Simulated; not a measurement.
# The crystal structure of Cs₂InAgCl₆

Cs₂InAgCl₆ (space group Fm3̄m, No. 225), a = 10.664 Å. Cell and atoms were relaxed with PBE.

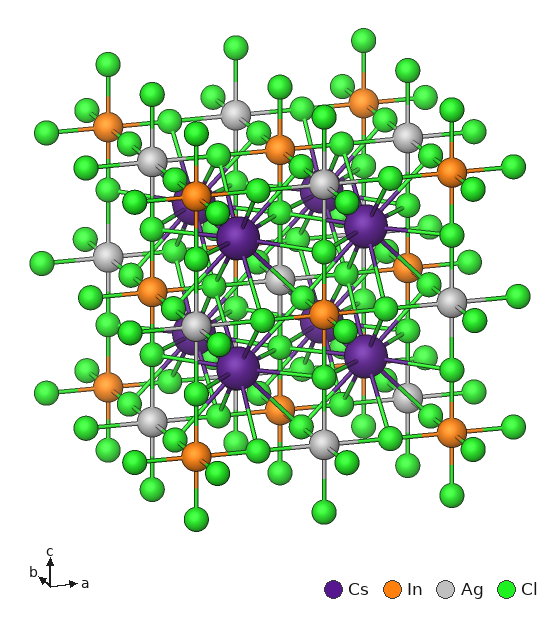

Atoms beyond the cell are drawn where they complete the neighbours of those inside.

**How many Cl atoms surround each Cs, and how are they arranged?** Twelve Cl, at the corners of a cuboctahedron, 3.77 Å away.

**By how many Cl atoms is In surrounded, and in which shape?** Six Cl, at the corners of a regular octahedron, 2.57 Å away.

**How many Cl atoms surround each Ag, and how are they arranged?** Six Cl, at the corners of a regular octahedron, 2.76 Å away.

**And seen from Cl: to which atoms is it bound?** To one Ag, four Cs and one In.

Cost of the run (cell relaxation, PBE, Cs2InAgCl6, 10 atoms, k-mesh 4×4×4, cutoff 420 eV): 8.4 s of wall time on 8 threads of Arm Neoverse V1, shared host.
